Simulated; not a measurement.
# Monolayer T-ZrS2, strain -3 %: surface electronic structure

How far below the vacuum do the levels of monolayer T-ZrS2, strain -3 % lie, and where along the normal do they sit?

Calculated with an electronic-structure code; DFT, PBEsol, plane-wave PAW, scalar-relativistic; PAW set soft_1.

### 1. The structure

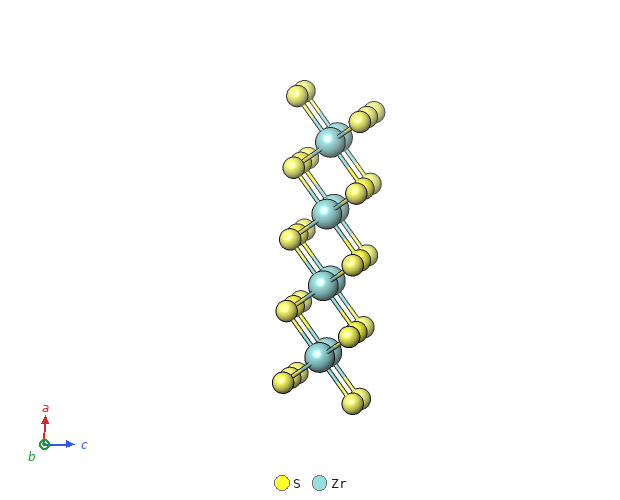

Start, viewed from the side, with the c axis across the page; sulfur yellow, zirconium light teal. 3×1×1 cells are drawn. Some periodic images of atoms are drawn too.

The cell holds 3 atoms: 2 S and 1 Zr. Its edges and angles: a = 3.521 Å, b = 3.521 Å, c = 17.916 Å, α = 90.0°, β = 90.0°, γ = 120.0°. It derives from ZrS2. How the cell was made: sheets cut from a layered crystal; 1 sheet; biaxial strain (%): -3. Regions: L1, 1 atom (1 S); L2, 1 atom (1 Zr); L3, 1 atom (1 S). Vacuum lies along c.

### 2. Relaxing the atoms

Levels and vacuum steps follow bond lengths, so the atoms are relaxed first. A dispersion term is on.

The input, input.yaml:

```yaml
crystal:
  lattice:
    - [3.5210990698, 0.0, 0.0]
    - [-1.7605495344, 3.0493612434, 0.0]
    - [0.0, 0.0, 17.91564]
  atoms:
    - { symbol: S, position: [0.333333333, 0.666666667, 0.58137136] }
    - { symbol: Zr, position: [0.0, 0.0, 0.5] }
    - { symbol: S, position: [0.666666667, 0.333333333, 0.41862864] }
kpoints:
  mp_grid: { grid: [6, 6, 1] }
scf:
  occupations: { method: fermi_dirac, width: 0.02 }
  n_extra_bands: 8
hamiltonian:
  xc: pbesol
  pseudopotentials: { kind: paw, paw: { folder: soft_1 }, xc_functional: pbe }
  dispersion: d3bj
output:
  forces: true
  write_potential: true
  volumetric_format: []
relax:
  f_tol: 0.03
  max_steps: 45
```

The run is started by

```bash
$ dft run input.yaml --threads 4 --pin off --max-ram 11264MiB --backend cpu --events-out ev --progress --plain --runs-dir out
```

Numbers of over 12 decimals in the logs are rounded to 6 here.

The program printed:

```text
scf.n_extra_bands = 8 over 12 filled bands (N_el = 24.0): the run solves 20 bands
Engine: dft, x86_64-unknown-linux-gnu
Pseudopotentials: kind: paw
Pseudopotential: S, paw, valence charge 6, recommended cutoff 420 eV (normal), soft_1/S.paw
Pseudopotential: Zr, paw, valence charge 12, recommended cutoff 420 eV (normal), soft_1/Zr.paw
Functional definition: PBEsol
  exchange = pbesol_x
  correlation = pbesol_c
Crystal: 3 atoms, lattice volume = 192.362 Å³
Basis set: ecut = 420 eV, 3749 PW (Γ), exchange–correlation on 48×48×240 points (8 copies of the dense FFT grid, shifted against one another)
Bands: 20, of which v1, the nominal top of the filled ones, is band 12 counted from 1 (11 counted from 0)
Symmetry: 12 space group operations
Space group: P-3m1 (ITA 164), of the structure as read, at distance tolerance 5.8e-5 Å
k-points: 7 of 36
Non-local potential: S, projectors of the file, l = 0: 2, l = 1: 2, l = 2: 1
Non-local potential: Zr, projectors of the file, l = 0: 3, l = 1: 2, l = 2: 2, l = 3: 1
PAW form: soft (Blöchl's): semilocal exchange-correlation on the pseudo side does not see the compensation charge
PAW frozen core: S, regenerated for the run's functional, and the local potential with it (the file was generated under x = pbe(κ = 0.804, μ = 0.219515), c = pbe(β = 0.066725))
PAW frozen core: Zr, regenerated for the run's functional, and the local potential with it (the file was generated under x = pbe(κ = 0.804, μ = 0.219515), c = pbe(β = 0.066725))
PAW one-centre angular grid: S, 110 points (default); XC on 64 Gauss nodes
PAW one-centre angular grid: Zr, 590 points (default); XC on 64 Gauss nodes
Initial density: superposition of atomic densities (neutral atoms: chi_scale 0, normalization atom)
Initial wavefunctions: pseudopotential atomic-orbital guess
Functional: x = pbesol(κ = 0.804, μ = 0.123457), c = pbesol(β = 0.046)
SCF iter   1: F=—  HF=-5904.456211 eV  |F-HF|=—  |Δ(HF+E_count)|=         —  Δρ=2.82e-2  dr2=2.37e0  ethr=3.10e-3  ⟨swp⟩=10.4  Hψ=1097  notcnv=0
preconditioner: auto → none  [insulator: Δε(μ)=1.485 eV  Ē_g=10.720 eV  σ=0.020 eV  W_gap=1.00  n_scr=10 (ndim 8)  ℏωp=10.7 eV  f_vac=0.624  D(μ)=0.00/eV (n_scr^D=0)  ε∞_Penn≈2.0]
SCF iter   2: F=—  HF=-5903.686951 eV  |F-HF|=—  |Δ(HF+E_count)|=   7.69e-1  Δρ=1.05e-2  dr2=1.41e-1  ethr=3.10e-3  ⟨swp⟩=4.0  Hψ=416  notcnv=0  defer=18
SCF iter   3: F=—  HF=-5903.668060 eV  |F-HF|=—  |Δ(HF+E_count)|=   1.89e-2  Δρ=5.04e-3  dr2=5.52e-2  ethr=5.87e-4  ⟨swp⟩=3.1  Hψ=237  notcnv=0  defer=18
SCF iter   4: F=—  HF=-5903.674039 eV  |F-HF|=—  |Δ(HF+E_count)|=   5.98e-3  Δρ=3.48e-3  dr2=7.22e-2  ethr=2.30e-4  ⟨swp⟩=3.0  Hψ=242  notcnv=0  defer=18
SCF iter   5: F=—  HF=-5903.661856 eV  |F-HF|=—  |Δ(HF+E_count)|=   1.22e-2  Δρ=1.06e-3  dr2=6.37e-3  ethr=2.30e-4  ⟨swp⟩=2.6  Hψ=187  notcnv=0  defer=18
SCF iter   6: F=—  HF=-5903.660911 eV  |F-HF|=—  |Δ(HF+E_count)|=   9.45e-4  Δρ=1.72e-4  dr2=1.03e-4  ethr=2.65e-5  ⟨swp⟩=2.7  Hψ=231  notcnv=0  defer=18
SCF iter   7: F=-5903.660895 eV  HF=-5903.660895 eV  |F-HF|=2.12e-7  |Δ(HF+E_count)|=   1.55e-5  Δρ=2.35e-5  dr2=7.00e-7  ethr=9.38e-8  ⟨swp⟩=12.1  Hψ=1143  notcnv=0
SCF 1 converged in 7 iterations: F = -5903.660895 eV  dr2 = 7.00e-7
  greatest PAW one-centre occupation: 0.996 electrons in one spin orbital (limit 2), on the Zr atom at site 1 (counted from 0), in its partial waves of l = 0
relax step   1: F+E_penalty+E_count = -5903.66089519 eV  Δ(F+E_penalty+E_count) = +0.000e0 eV  max|allowed force component| = 4.971e-1 eV/Å  Δτ_max = 0.0000 Å  (7 SCF iters, dr2 threshold 2.25e-5 eV, accepted)
Initial density: handed on by an earlier stage of this run
Initial wavefunctions: those handed on with the density
iter 1 solved again at ethr=2.66e-4 eV; its pass at ethr=3.10e-3 eV (dr2=6.39e-2 eV) is discarded
SCF iter   1: F=—  HF=-5903.679180 eV  |F-HF|=—  |Δ(HF+E_count)|=         —  Δρ=2.71e-3  dr2=5.92e-2  ethr=2.66e-4  ⟨swp⟩=2.0  Hψ=640  notcnv=0  defer=19
preconditioner: auto → none  [insulator: Δε(μ)=0.585 eV  Ē_g=9.878 eV  σ=0.020 eV  W_gap=1.00  n_scr=10 (ndim 8)  ℏωp=10.7 eV  f_vac=0.632  D(μ)=0.00/eV (n_scr^D=0)  ε∞_Penn≈2.2]
SCF iter   2: F=—  HF=-5903.691965 eV  |F-HF|=—  |Δ(HF+E_count)|=   1.28e-2  Δρ=4.03e-3  dr2=1.36e-1  ethr=2.47e-4  ⟨swp⟩=4.4  Hψ=314  notcnv=0  defer=19  recentre
SCF iter   3: F=—  HF=-5903.667859 eV  |F-HF|=—  |Δ(HF+E_count)|=   2.41e-2  Δρ=6.43e-4  dr2=1.13e-3  ethr=2.47e-4  ⟨swp⟩=2.9  Hψ=220  notcnv=0  defer=19
SCF iter   4: F=—  HF=-5903.667687 eV  |F-HF|=—  |Δ(HF+E_count)|=   1.73e-4  Δρ=1.62e-4  dr2=5.03e-5  ethr=4.72e-6  ⟨swp⟩=2.0  Hψ=223  notcnv=0  defer=19
SCF iter   5: F=-5903.667676 eV  HF=-5903.667678 eV  |F-HF|=1.81e-6  |Δ(HF+E_count)|=   9.02e-6  Δρ=6.16e-5  dr2=4.84e-6  ethr=6.43e-8  ⟨swp⟩=13.4  Hψ=1118  notcnv=0
SCF 2 converged in 5 iterations: F = -5903.667676 eV  dr2 = 4.84e-6
relax step   2: F+E_penalty+E_count = -5903.66767573 eV  Δ(F+E_penalty+E_count) = -6.781e-3 eV  max|allowed force component| = 3.880e-1 eV/Å  Δτ_max = 0.0692 Å  (5 SCF iters, dr2 threshold 1.54e-5 eV, accepted)
SCF iter   1: F=—  HF=-5903.682058 eV  |F-HF|=—  |Δ(HF+E_count)|=         —  Δρ=1.20e-3  dr2=1.16e-2  ethr=5.45e-4  ⟨swp⟩=3.4  Hψ=369  notcnv=0  defer=18
preconditioner: auto → none  [insulator: Δε(μ)=0.597 eV  Ē_g=9.933 eV  σ=0.020 eV  W_gap=1.00  n_scr=10 (ndim 8)  ℏωp=10.7 eV  f_vac=0.637  D(μ)=0.00/eV (n_scr^D=0)  ε∞_Penn≈2.2]
SCF iter   2: F=—  HF=-5903.683825 eV  |F-HF|=—  |Δ(HF+E_count)|=   1.77e-3  Δρ=1.64e-3  dr2=2.19e-2  ethr=4.82e-5  ⟨swp⟩=4.0  Hψ=348  notcnv=0  defer=18
SCF iter   3: F=—  HF=-5903.679682 eV  |F-HF|=—  |Δ(HF+E_count)|=   4.14e-3  Δρ=2.12e-4  dr2=1.03e-4  ethr=4.82e-5  ⟨swp⟩=2.9  Hψ=225  notcnv=0  defer=18
SCF iter   4: F=—  HF=-5903.679741 eV  |F-HF|=—  |Δ(HF+E_count)|=   5.91e-5  Δρ=6.20e-5  dr2=8.16e-6  ethr=3.92e-8  ⟨swp⟩=11.9  Hψ=1158  notcnv=0
SCF iter   5: F=-5903.679739 eV  HF=-5903.679739 eV  |F-HF|=5.20e-8  |Δ(HF+E_count)|=   1.97e-6  Δρ=1.90e-5  dr2=3.62e-7  ethr=3.40e-8  ⟨swp⟩=10.7  Hψ=1015  notcnv=0
SCF 3 converged in 5 iterations: F = -5903.679739 eV  dr2 = 3.62e-7
relax step   3: F+E_penalty+E_count = -5903.67973863 eV  Δ(F+E_penalty+E_count) = -1.206e-2 eV  max|allowed force component| = 1.956e-2 eV/Å  Δτ_max = 0.0325 Å  (5 SCF iters, dr2 threshold 9.41e-6 eV, accepted)
iter 1 solved again at ethr=1.52e-9 eV; its pass at ethr=3.10e-3 eV (dr2=3.64e-7 eV) is discarded
SCF iter   1: F=—  HF=-5903.679700 eV  |F-HF|=—  |Δ(HF+E_count)|=         —  Δρ=1.91e-5  dr2=3.64e-7  ethr=1.52e-9  ⟨swp⟩=1.0  Hψ=452  notcnv=0  defer=18
preconditioner: auto → none  [insulator: Δε(μ)=0.626 eV  Ē_g=9.941 eV  σ=0.020 eV  W_gap=1.00  n_scr=10 (ndim 8)  ℏωp=10.7 eV  f_vac=0.636  D(μ)=0.00/eV (n_scr^D=0)  ε∞_Penn≈2.2]
SCF iter   2: F=-5903.679739 eV  HF=-5903.679739 eV  |F-HF|=1.37e-8  |Δ(HF+E_count)|=   3.89e-5  Δρ=8.50e-6  dr2=8.41e-8  ethr=4.17e-10  ⟨swp⟩=9.1  Hψ=878  notcnv=0
SCF 4 converged in 2 iterations: F = -5903.679739 eV  dr2 = 8.41e-8
relax step   4: F+E_penalty+E_count = -5903.67973865 eV  Δ(F+E_penalty+E_count) = -1.649e-8 eV  max|allowed force component| = 1.963e-2 eV/Å  Δτ_max = 0.0000 Å  (2 SCF iters, accepted)
NSCF: frozen V_eff on 7 k-points
the band table was solved once a step of the walk had ended and its energy, with any forces and stress, was formed, with the checks that follow a solve (1243 applications of the Hamiltonian). They found nothing against the state; the energy, forces and stress were not computed again (output.eigenvalues in the input reference)
SCF converged after 2 iterations
Free energy (F): -5903.679739 eV
Harris-Foulkes:  -5903.679739 eV  (|F-HF|=1.37e-8)
Internal energy: -5903.679739 eV  (E = F + TS)
E sigma→0 (E₀):  -5903.679739 eV
Entropy (-TS):   -0.000000 eV (-0.000 meV/atom)
Fermi energy:    -1.167444 eV
--- Per-component energies (eV) ---
  E_band       = -370.863768
  E_kinetic    = 529.736002
  E_local      = -9509.549010  (includes V_loc(G=0)·N_el)
  E_nonlocal   = 144.085458
  E_hartree    = 4464.290015
  E_xc         = -331.117814
  E_vxc        = -349.297904  (∫ρ·V_xc dr)
  E_paw        = -4094.114941  (= ΣΔE_a)
  E_vpaw       = -114.431300  (= ΣTr[D̂ρ^β])
  E_aug_tail   = -0.000025  (compensation charges beyond the density's cutoff)
  E_ewald      = 2893.332247
  E_disp       = -0.631291  (pairwise vdW)
  E_core_change = 0.289620  (= ΣΔE_core)
  E_smearing   = -0.000000  (= −TS)
  E_closure    = -0.000000  (closes the sum)
  Σ components = -5903.679739   (vs F -5903.679739, Δ=0.00e0)
--- Forces (eV/Å), atoms counted from 1 ---
  atom   1  S     -0.00000000     0.00000000     0.01962920
  atom   2  Zr    -0.00000000    -0.00000000     0.00000000
  atom   3  S      0.00000000    -0.00000000    -0.01962920
  max |Σ_I F_I| component: 1.85e-17 eV/Å
--- Band table (eV; the first three rows and the last of 7) ---
  k-point 0: bands = [... 8 lower, -4.1755, -2.7720, -1.4762, -1.4762, 0.0789, 0.0789, 0.7076, 3.6877, ... 4 higher]
  k-point 1: bands = [... 8 lower, -4.0263, -3.1072, -2.2434, -2.1355, -0.0319, 0.9114, 1.1927, 2.9524, ... 4 higher]
  k-point 2: bands = [... 8 lower, -4.2808, -3.9899, -2.6544, -2.4884, -0.6134, 1.7788, 1.9752, 3.8529, ... 4 higher]
  k-point 6: bands = [... 8 lower, -4.9602, -3.6757, -3.6757, -3.3937, 1.0910, 1.5677, 1.5677, 3.9896, ... 4 higher]
--- Relaxed structure (4 steps of the walk, 4 accepted, 0 SCFs on fresh bases) ---
  F+E_penalty+E_count = -5903.67973865 eV   max|allowed force component| = 1.963e-2 eV/Å
  atoms:
    - { symbol: S, position: [0.333333, 0.666667, 0.583418] }
    - { symbol: Zr, position: [0, 0, 0.5] }
    - { symbol: S, position: [0.666667, 0.333333, 0.416582] }
```

The job ended after 1.5 s (4 threads of Intel Xeon Platinum 8375C at 2.90GHz (Ice Lake), shared host; peak memory 0.49 GiB; 4.8 s of CPU time).

Relaxation path:

```csv
step,energy less that of the first step (eV),largest force component (eV/Å)
1,0.0000,0.4971
2,-0.0068,0.3880
3,-0.0188,0.0196
4,-0.0188,0.0196
```

The run keeps the 12 symmetry operations that it works with, so distortions that break them were not tested.

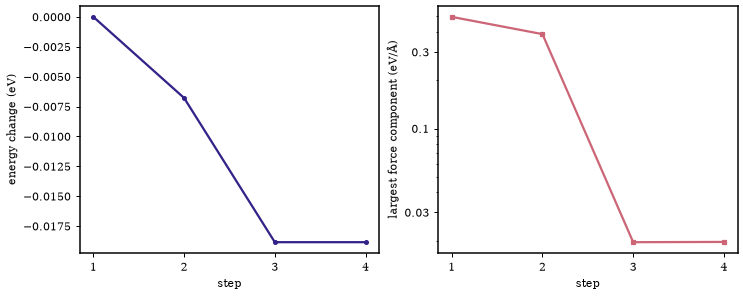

Energy and largest force along the relaxation.

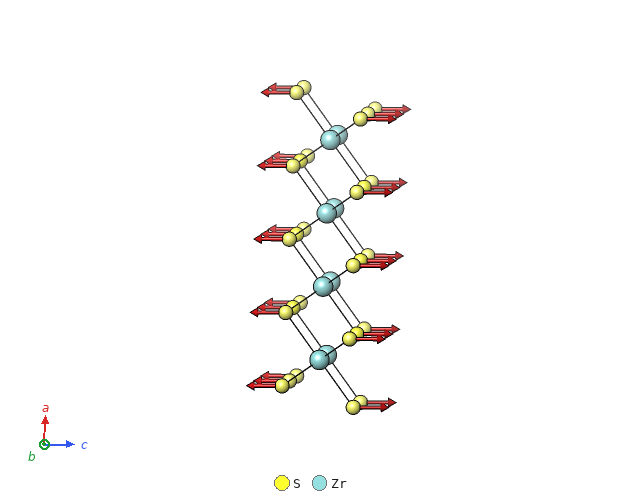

Displacements in the relaxation, exaggerated; the longest in the cell stands for 0.04 Å. 3×1×1 cells are drawn. Some periodic images of atoms are drawn too.

The atoms that moved most (Å):

```csv
atom,dx,dy,dz,length
S3,0.000,0.000,-0.037,0.037
S1,0.000,0.000,0.037,0.037
```

Final coordinates:

```xyz
3
Lattice="3.5211 0.0000 0.0000 -1.7605 3.0494 0.0000 0.0000 0.0000 17.9156" Properties=species:S:1:pos:R:3
S     0.0000    2.0329   10.4523
Zr    0.0000    0.0000    8.9578
S     1.7605    1.0165    7.4633
```

A gap read on the k-mesh alone can miss the band edges.

Numbers from this step:

| Item | Value |
| --- | --- |
| free energy | -5903.6797 eV |
| Fermi energy | -1.167 eV |
| symmetry operations | 12 |
| gap on the k-mesh | 0.6257 eV |
| ionisation potential, upper face | 6.120 eV |
| upper vacuum level less the lowest empty level (Kohn–Sham affinity) | 5.494 eV |
| ionisation potential, lower face | 6.120 eV |

The relaxation ends 6.3 meV an atom lower, with a largest force component of 0.020 eV/Å.

(Continued in part 2 of 2.)

[Logs are printed without paths, hosts, clocks, repeated set-up lines and the standing remarks that a program may print on its own settings, such as how far it seeks lower states.]

[Hosts, paths, dates, database ids (printed as entryN), source tags and the programs' standing remarks are cut or masked in the printed files.]

[Maps of the electrostatic potential energy from the program leave out the sawtooth potential of an applied field or a dipole correction, so their vacuum need not be flat; work functions include it.]
